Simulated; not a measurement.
# Band structure of BaTe

BaTe in the cubic space group Fm3̄m; a = 6.820 Å. These bands were taken from a PBE calculation by the program (a plane-wave cutoff of 420 eV and 8 × 8 × 8 k-points). Dots are the computed points. Zero is the top of the valence band.

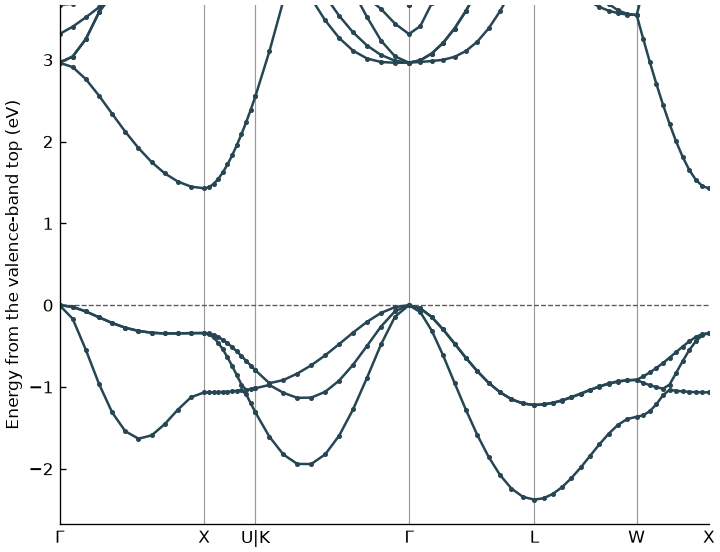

**Where on the path does the valence band peak?** At Γ.

**Where is the bottom of the conduction band?** At X.

**Is the gap on this path direct, and how large is it?** Indirect, 1.43 eV; the smallest vertical gap is 1.77 eV.

Gaps from PBE tend to fall short of measured ones, often by a third or more. The run leaves out spin–orbit coupling, which for Te splits and shifts bands noticeably.

Run time: 1.7 s on 4 threads of Intel Xeon 6975P-C (Granite Rapids), shared host (SCF, bands and DOS, PBE, BaTe, 2 atoms, k-mesh 8×8×8, cutoff 420 eV, dense mesh 10×10×10).
